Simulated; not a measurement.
# Polarisability and absorbance of two-dimensional TiS2 (model structure), part 2 of 2

A sheet has no bulk dielectric constant, so the results for TiS2 (model structure) are given per area. The cell was made here by substitution or stacking, whether or not such a phase is known.

DFT, PBE, plane-wave PAW, default files, scalar-relativistic, independent-particle optical response without local fields.

So far. Step 3 (Ground state and bands): The gap, 0.06 eV, is so small that the occupations stay smeared, and the carriers that the smearing makes get a Drude term.

## Step 4: Spectrum

With the density converged, the vertical transitions are summed over the zone.

This step: DFT, PBE, plane-wave PAW, default files, scalar-relativistic, independent-particle optical response without local fields.

input.yaml reads:

```yaml
crystal:
  lattice:
    - [3.4116553652, 0.0, 0.0]
    - [-1.7058276826, 2.9545802152, 0.0]
    - [0.0, 0.0, 17.84]
  atoms:
    - { symbol: Ti, position: [0.3333333333, 0.6666666667, 0.5] }
    - { symbol: S, position: [0.0, 0.0, 0.5796865468] }
    - { symbol: S, position: [0.6666666667, 0.3333333333, 0.4203134532] }
kpoints:
  mp_grid: { grid: [12, 12, 1] }
scf:
  occupations: { method: fermi_dirac, width: 0.05 }
hamiltonian:
  xc: pbe
  pseudopotentials: { kind: paw }
output:
  optics:
    e_range: [0, 12]
    de: 0.05
    sigma: 0.15
    drude_damping: 0.1
    nscf_kmesh: { grid: [21, 21, 1] }
    bands: { spectra_wanted_up_to: 12 }
```

Run with:

```
$ dft run input.yaml --threads 4 --pin off --max-ram 8192MiB --backend cpu --events-out ev --progress --plain --runs-dir out
```

Numbers of over 12 decimals in the logs are rounded to 6 here.

Log:

```text
[...]
Crystal: 3 atoms, lattice volume = 179.827 Å³
Basis set: ecut = 420 eV, 3527 PW (Γ)
Bands: 16, of which v1, the nominal top of the filled ones, is band 12 counted from 1 (11 counted from 0)
Symmetry: 12 space group operations
[...]
k-points: 19 of 144
[...]
SCF iter   1: F=—  HF=-4307.693406 eV  |F-HF|=—  |Δ(HF+E_count)|=         —  Δρ=1.85e-3  dr2=1.27e-2  ethr=1.77e-3  ⟨swp⟩=8.2  Hψ=1956  notcnv=0
[...]
SCF iter   9: F=-4307.693811 eV  HF=-4307.693811 eV  |F-HF|=9.09e-13  |Δ(HF+E_count)|=  4.72e-10  Δρ=2.07e-8  dr2=9.51e-13  ethr=1.00e-12  ⟨swp⟩=3.8  Hψ=922  notcnv=0
SCF 1 converged in 9 iterations: F = -4307.693811 eV  dr2 = 9.51e-13
[...]
WARN: output.optics: on 4 of the rows wanted, those up to 12.000 eV, the energy-loss function is not bounded in the bands left out, and is left empty along some axis. In full: what the bands over the 45 summed would add to eps1, eps2 and the energy-loss function is held between a lower and an upper bound (7 Lanczos steps). eps1, eps2 and their loss function (loss_summed_bands) are given on every row as the summed ban [...]
SCF converged after 9 iterations
Free energy (F): -4307.693811 eV
[...]
Internal energy: -4307.690222 eV  (E = F + TS)
E sigma→0 (E₀):  -4307.692017 eV
Entropy (-TS):   -0.003589 eV (-1.196 meV/atom)
Fermi energy:    -1.455122 eV
[...]
--- Band table (eV; the first three rows and the last of 19) ---
  k-point 0: bands = [... 8 lower, -4.2102, -2.8635, -1.4357, -1.4357, -1.0045, -1.0045, -0.3679, 2.1568]
  k-point 1: bands = [... 8 lower, -4.1815, -2.6579, -2.1316, -1.8310, -0.8353, -0.6250, -0.2092, 1.8632]
  k-point 2: bands = [... 8 lower, -4.1144, -3.2456, -2.4107, -2.3113, -0.8958, -0.2084, 0.0641, 1.4432]
  k-point 18: bands = [... 8 lower, -5.4702, -4.0887, -3.8464, -3.8464, -0.3257, 0.1524, 0.1524, 1.7555]
```

Run time: 28 s. Hardware: 4 threads of Arm Neoverse V1, shared host; peak memory 1.4 GiB.

Numbers from this step:

| Quantity | Value |
| --- | --- |
| strongest absorbance peak | 1.601 eV |
| peak absorbance | 16.61 % |
| bands summed | 45 |
| spectra valid up to | 17.49 eV |
| program's estimate of the k-sum error in Im epsilon | 0.01 % |
| electrons in the f-sum | 16.97 |

The absorbance of the free sheet, E ∥ x or y has structure finer than the step of the table below, so its rows give means over 0.5 eV, whole bins alone (the curve runs from 0.3 to 12 eV). Peaks (eV: height): 1.60: 16.6, 3.90: 15.8, 7.95: 7.35, 10.35: 15.3.

Table of absorbance of the free sheet, E ∥ x or y by photon energy; means over each step:

| photon energy (eV) | absorbance of the free sheet, E ∥ x or y (%) |
| --- | --- |
| 1.0 | 3.95 |
| 1.5 | 12.1 |
| 2.0 | 6.77 |
| 2.5 | 3.16 |
| 3.0 | 5.57 |
| 3.5 | 8.23 |
| 4.0 | 14.6 |
| 4.5 | 12.6 |
| 5.0 | 11.7 |
| 5.5 | 8.98 |
| 6.0 | 5.92 |
| 6.5 | 4.72 |
| 7.0 | 2.76 |
| 7.5 | 2.76 |
| 8.0 | 6.32 |
| 8.5 | 5.32 |
| 9.0 | 8.69 |
| 9.5 | 10.3 |
| 10.0 | 13.1 |
| 10.5 | 14.1 |
| 11.0 | 12.5 |
| 11.5 | 10.7 |

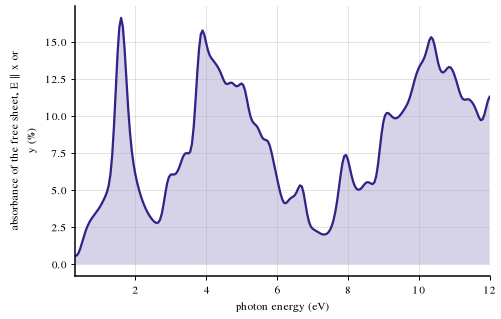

Absorbance of the free sheet, E ∥ x or y, plotted against photon energy.

The Im polarisability per area, E ∥ x or y has structure finer than the step of the table below, so its rows give means over 1 eV, whole bins alone (the curve runs from 0.3 to 12 eV). Peaks (eV: height): 1.6: 19.7, 3.9: 7.60, 10.3: 2.76.

Im polarisability per area, E ∥ x or y against photon energy; means over each step:

| photon energy (eV) | Im polarisability per area, E ∥ x or y (Å) |
| --- | --- |
| 1 | 7.50 |
| 2 | 7.98 |
| 3 | 2.90 |
| 4 | 5.84 |
| 5 | 4.05 |
| 6 | 1.77 |
| 7 | 0.749 |
| 8 | 1.10 |
| 9 | 1.56 |
| 10 | 2.34 |
| 11 | 2.03 |

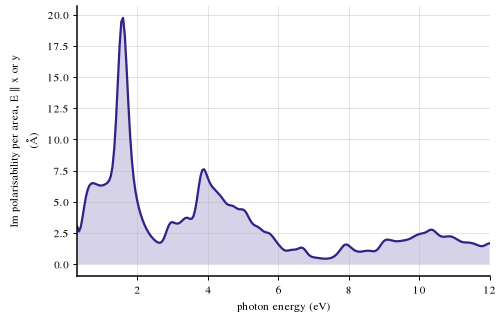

Im polarisability per area, E ∥ x or y against photon energy.

Re polarisability per area, E ∥ x or y against photon energy:

| photon energy (eV) | Re polarisability per area, E ∥ x or y (Å) |
| --- | --- |
| 0.5 | 11.3 |
| 1.0 | 9.09 |
| 1.5 | 10.1 |
| 2.0 | -3.36 |
| 2.5 | 0.483 |
| 3.0 | 2.50 |
| 3.5 | 3.02 |
| 4.0 | 0.477 |
| 4.5 | -0.954 |
| 5.0 | -1.55 |
| 5.5 | -1.95 |
| 6.0 | -2.02 |
| 6.5 | -0.940 |
| 7.0 | -0.772 |
| 7.5 | 0.250 |
| 8.0 | 0.0446 |
| 8.5 | 0.403 |
| 9.0 | 0.898 |
| 9.5 | 0.448 |
| 10.0 | 0.304 |
| 10.5 | -0.727 |
| 11.0 | -0.987 |
| 11.5 | -1.01 |
| 12.0 | -0.890 |

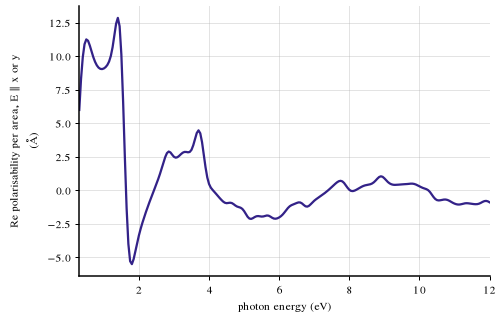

Re polarisability per area, E ∥ x or y against photon energy.

## Step 5: What came out

```yaml
gap_on_the_path: 0.0552 eV
least_direct_gap_on_the_path: 0.434 eV
strongest_absorbance_peak: 1.60 eV
peak_absorbance: 16.6 %
```

At this level (PBE, independent particles) the TiS2 sheet is metallic or nearly so and absorbs 4.0 % of green light at normal incidence. In the base run the highest peak of the absorbance, the carriers’ rise at the lowest energies apart, is 16.6 % of normally incident light, at 1.60 eV (E ∥ x, up to 12 eV). The carriers' damping of 0.1 eV is typed, not computed; it shapes the response at the lowest energies. The run has no spin polarisation; magnetic order or correlation, untested here, could change the spectrum. In the base run the cell is 17.8 Å high, and the in-plane polarisability is (ε − 1) times that height over 4π; a run in another cell uses its own height. The gap is so small that the smearing puts carriers across it; at a true gap they would be absent, and excitons are missing too. The Fermi-Dirac width of 0.05 eV acts as an electron temperature of 580 K in the carriers' term.

[Logs are printed without paths, hosts, clocks, repeated set-up lines and the standing remarks that a program may print on its own settings, such as how far it seeks lower states.]

[Hosts, paths, dates, database ids (printed as entryN), source tags and the programs' standing remarks are cut or masked in the printed files.]
